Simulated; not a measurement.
Read the following structure.

```cif
data_structure
_symmetry_space_group_name_H-M 'F m -3 m'
_symmetry_Int_Tables_number 225
_cell_length_a 3.7274
_cell_length_b 3.7274
_cell_length_c 3.7274
_cell_angle_alpha 90.000
_cell_angle_beta 90.000
_cell_angle_gamma 90.000
_cell_volume 51.79
loop_
_atom_site_label
_atom_site_type_symbol
_atom_site_symmetry_multiplicity
_atom_site_Wyckoff_symbol
_atom_site_fract_x
_atom_site_fract_y
_atom_site_fract_z
_atom_site_occupancy
Rh1 Rh 4 a 0.00000 0.00000 0.00000 1
```

### What would a drawing of this structure show?

The element is rhodium. The symmetry is that of Fm-3m (No. 225), on a face-centred cubic lattice. Prototype: face-centred cubic (Cu type). The cell holds four atoms. Rh is linked to twelve Rh in a cuboctahedral arrangement at 2.64 Å. The bonds build a three-dimensional framework.

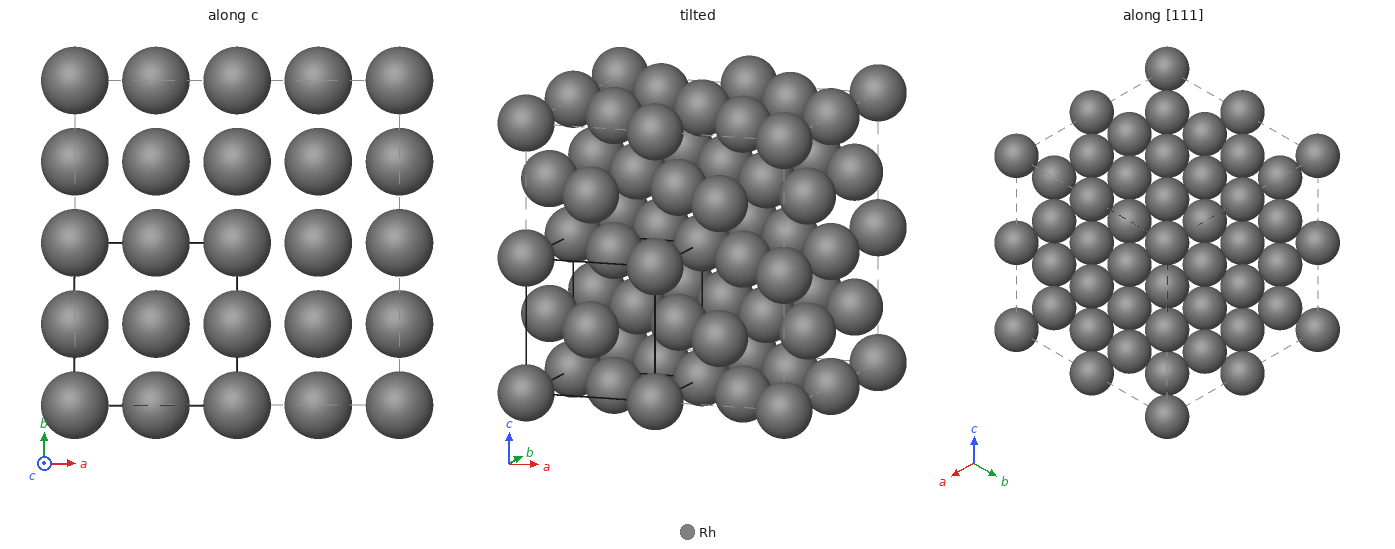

Shown here is a spheres-only view of the crystal, taken along the c axis, slightly off an axis and along [111]. The drawing covers 2×2×2 cells, and the solid lines enclose one conventional unit cell.

The structure comes from a structure as deposited in the Crystallography Open Database. The cell was then strained or its atoms displaced on purpose. It was run through an electronic-structure code as a DFT input.

At this level of theory the cell isn't at rest (compressed, at 8 GPa), so its distances can differ from those at equilibrium, the more so the softer the solid.

Timing: the LDA elastic-constant run behind this needed 83 s on one thread of Intel Xeon Platinum 8259CL (Skylake/Cascade Lake), with a peak memory of 0.51 GiB. Command: `dft run input.yaml --threads 1 --pin off --max-ram 3072MiB --backend cpu --events-out ev --progress --plain --runs-dir out`. The host was shared with other jobs. The program was a development build.
